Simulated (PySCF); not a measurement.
**SiH2 (SMILES [H][Si][H]) at PBE0/SBKJC (core potential)**

What is the vertical ionisation energy of SiH2 at PBE0/SBKJC (core potential)? The job is set up through a Python script.

Program for the calculation: PySCF 2.14.0.

9 further runs of the same task are left out: 9 set aside as unsound or not needed.

## 1. The system as given

The species is SiH2 (3 atoms), meant as a singlet with charge 0. SMILES: `[H][Si][H]`. The shape is that of a GFN2-xTB optimisation.

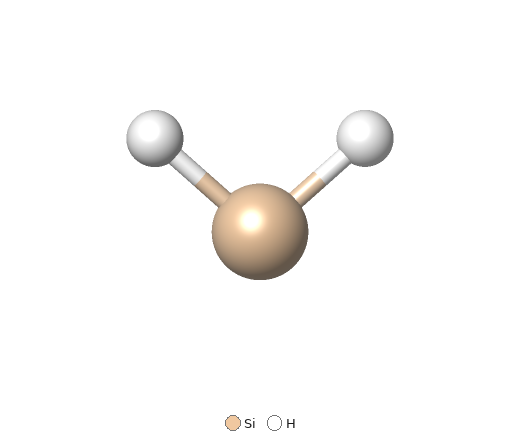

Viewed from a chosen angle; silicon light orange, hydrogen white.

## 2. The energy at PBE0/SBKJC (core potential)

Contents of mol.xyz:

```xyz
3
H2Si
Si     0.005220    -0.008160    -0.655700
H      1.110230    -0.020010     0.337410
H     -1.115450     0.028170     0.318290
```

Contents of calc.py:

```python
# SiH2
from pyscf import gto, dft

mol = gto.Mole()
mol.atom = 'mol.xyz'
mol.verbose = 3
mol.max_memory = 1860
mol.basis = 'sbkjc'
mol.ecp = {'Si': 'sbkjc'}
mol.spin = 0
mol.charge = 0
mol.build()

mf = dft.RKS(mol, xc='pbe0')
mf.conv_tol = 1e-10
mf.grids.level = 5
mf.kernel()
if not mf.converged:
    mf = mf.newton().run(mf.mo_coeff, mf.mo_occ)

energy = mf.e_tot
print('E = %.10f Eh' % energy)
```

Run with:

```bash
$ OMP_NUM_THREADS=1 python calc.py
```

Standard output:

```text
converged SCF energy = -4.94860753162342
E = -4.9486075316 Eh
```

Run time: 0.84 s. Hardware: 1 thread of Arm Neoverse V2, shared host; peak memory 0.15 GiB.

## 3. The doublet cation at the same level

Contents of job.py:

```python
from pyscf import gto, dft

mol = gto.M(
    atom='''
Si     0.009864    -0.015420    -1.239093
H      2.098031    -0.037813     0.637612
H     -2.107895     0.053234     0.601481
''',
    charge=1,
    basis='sbkjc',
    verbose=4,
    unit='bohr',
    spin=1,
    max_memory=1860,
    ecp={'Si': 'sbkjc'},
)

calc0 = dft.UKS(mol)
calc0.xc = 'pbe0'
calc0.conv_tol = 1e-10
calc0.grids.level = 5
calc0.kernel()
if not calc0.converged:
    calc0 = calc0.newton().run(calc0.mo_coeff, calc0.mo_occ)

etot = calc0.e_tot
print(f'total energy: {etot:.8f} hartree')
```

Run with:

```bash
$ OMP_NUM_THREADS=1 python job.py
```

Standard output:

```text
PySCF version 2.14.0

[INPUT] num. atoms = 3
[INPUT] num. electrons = 5
[INPUT] charge = 1
[INPUT] spin (= nelec alpha-beta = 2S) = 1
[INPUT] symmetry False subgroup None
[INPUT] Mole.unit = bohr
[INPUT] Symbol           X                Y                Z      unit          X                Y                Z       unit  Magmom
[INPUT]  1 Si     0.005219804009  -0.008159912592  -0.655699777810 AA    0.009864000000  -0.015420000000  -1.239093000000 Bohr   0.0
[INPUT]  2 H      1.110230193004  -0.020009777877   0.337409739809 AA    2.098031000000  -0.037813000000   0.637612000000 Bohr   0.0
[INPUT]  3 H     -1.115449997012   0.028170219646   0.318290038001 AA   -2.107895000000   0.053234000000   0.601481000000 Bohr   0.0

nuclear repulsion = 3.08755089502884
number of shells = 8
number of NR pGTOs = 22
number of NR cGTOs = 12
basis = sbkjc
ecp = {'Si': 'sbkjc'}

******** <class 'pyscf.dft.uks.UKS'> ********
method = UKS
initial guess = minao
damping factor = 0
level_shift factor = 0
DIIS = <class 'pyscf.scf.diis.CDIIS'>
diis_start_cycle = 1
diis_space = 8
diis_damp = 0
SCF conv_tol = 1e-10
SCF conv_tol_grad = None
SCF max_cycles = 50
direct_scf = True
direct_scf_tol = 1e-13
number electrons alpha = 3  beta = 2
XC library pyscf.dft.libxc version 7.0.0
    S. Lehtola, C. Steigemann, M. J.T. Oliveira, and M. A.L. Marques.,  SoftwareX 7, 1–5 (2018)
XC functionals = pbe0
radial grids:
    Treutler-Ahlrichs [JCP 102, 346 (1995); DOI:10.1063/1.469408] (M4) radial grids

becke partition: Becke, JCP 88, 2547 (1988); DOI:10.1063/1.454033
pruning grids: <function nwchem_prune>
grids dens level: 5
symmetrized grids: False
atomic radii adjust function: <function treutler_atomic_radii_adjust>
small_rho_cutoff = 0
Set gradient conv threshold to 1e-05
tot grids = 90632
init E= -4.52098647703088
[... the frontier-level lines of each cycle are left out ...]

cycle= 1 E= -4.56557079855675  delta_E= -0.0446  |g|= 0.197  |ddm|= 1.33
cycle= 2 E= -4.6086234638638  delta_E= -0.0431  |g|= 0.0766  |ddm|= 0.617
cycle= 3 E= -4.61507249917079  delta_E= -0.00645  |g|= 0.0112  |ddm|= 0.155
cycle= 4 E= -4.61521382892165  delta_E= -0.000141  |g|= 0.00115  |ddm|= 0.0229
cycle= 5 E= -4.61521754699504  delta_E= -3.72e-06  |g|= 0.000287  |ddm|= 0.00442
cycle= 6 E= -4.61521781054811  delta_E= -2.64e-07  |g|= 6.18e-05  |ddm|= 0.00126
cycle= 7 E= -4.61521782008246  delta_E= -9.53e-09  |g|= 4.45e-06  |ddm|= 0.000259
cycle= 8 E= -4.61521782011273  delta_E= -3.03e-11  |g|= 7.19e-07  |ddm|= 1.49e-05
Extra cycle  E= -4.6152178201132  delta_E= -4.78e-13  |g|= 2.92e-07  |ddm|= 1.91e-06
converged SCF energy = -4.6152178201132  <S^2> = 0.75067718  2S+1 = 2.0006771
total energy: -4.61521782 hartree
```

It took 1.3 s on 1 thread of Arm Neoverse V2, shared host; peak memory 0.16 GiB.

## 4. Outcome

Level: PBE0/SBKJC (core potential).

| quantity | value |
| --- | --- |
| singlet SiH2: total energy | -4.94861 Eh |
| singlet SiH2: dipole moment | 1.63 D |
| singlet SiH2: HOMO energy | -6.44 eV |
| singlet SiH2: LUMO energy | -3.26 eV |
| singlet SiH2: HOMO–LUMO gap | 3.19 eV |
| doublet cation: total energy | -4.61522 Eh |
| doublet cation: HOMO energy (highest over α and β) | -15.79 eV |
| doublet cation: LUMO energy (lowest over α and β) | -11.47 eV |
| doublet cation: ⟨S²⟩ | 0.751 |
| vertical ionisation energy (to the doublet cation) | 9.072 eV |

**Reading.** Removing an electron at fixed nuclei costs 9.07 eV (209 kcal/mol). The negative HOMO energy of the first species, 6.44 eV, lies 2.63 eV below that difference. Mulliken charges (singlet SiH2) run from -0.11 on H2 to +0.22 on Si1. Mulliken charges (doublet cation) run from +0.07 on H2 to +0.87 on Si1; they depend strongly on the basis.
